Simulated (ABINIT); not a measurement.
# Phonon branches of Zr

Zirconium (Zr) in the hexagonal space group P6₃/mmc, with a = 3.232 Å and c = 5.179 Å. Frequencies computed with PBE in ABINIT by density-functional perturbation theory on 4 × 4 × 2 wavevectors (a plane-wave cutoff of 789 eV and 12 × 12 × 6 k-points), at the computed lattice constants. The density of states is smoothed a little.

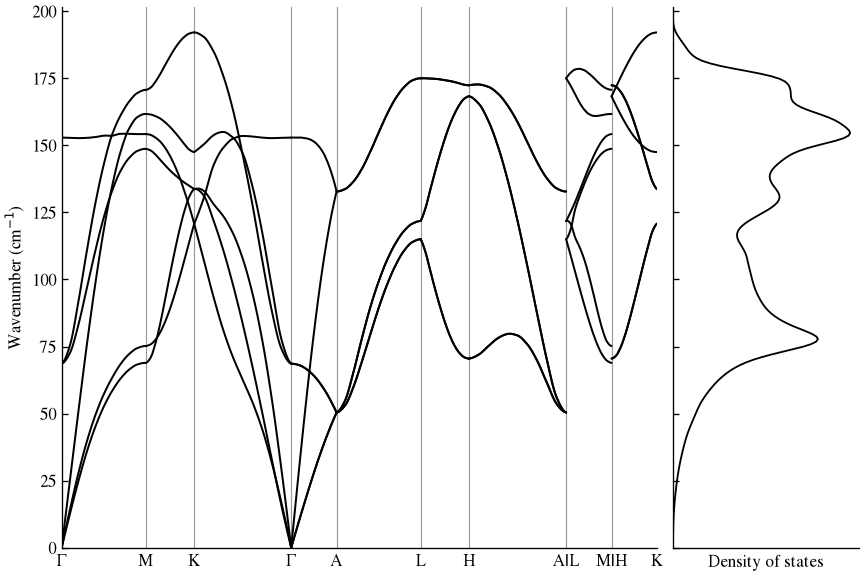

**What do the slopes of the acoustic branches at Γ tell?** Next to Γ, towards M, the slopes of the three acoustic branches are 2.1, 2.4 and 4.3 km/s; these are the speeds of sound in that direction.

**What is the highest frequency on the path, in cm⁻¹ and in meV?** 192 cm⁻¹, which is 23.8 meV.

**Which of the acoustic branches coincide along a line from Γ?** Along Γ–A, for example, the two lowest branches coincide: they are the transverse acoustic pair, which reaches 50.4 cm⁻¹ at A.

**How many atoms does the primitive cell hold, judging by the number of branches?** Two: there are 6 branches, three for each atom.

Wall times in the study that this comes from, which may hold more runs than are used here (ABINIT, PBE, Zr, 2 atoms, k-mesh 12×12×6, cutoff 29 Ha), on shared hosts:

| run | q-mesh | hardware | wall time |
| --- | --- | --- | --- |
| single point | – | 16 MPI ranks of Arm Neoverse V2 | 7.5 s |
| phonons by linear response | 4×4×2 | 16 MPI ranks of Arm Neoverse V2 | 18 min |
| phonon dispersion | 4×4×2 | 1 thread of Arm Neoverse V2 | 0.53 s |

Each time is that of one step. Some steps read the files of earlier runs, which need not all be listed here.
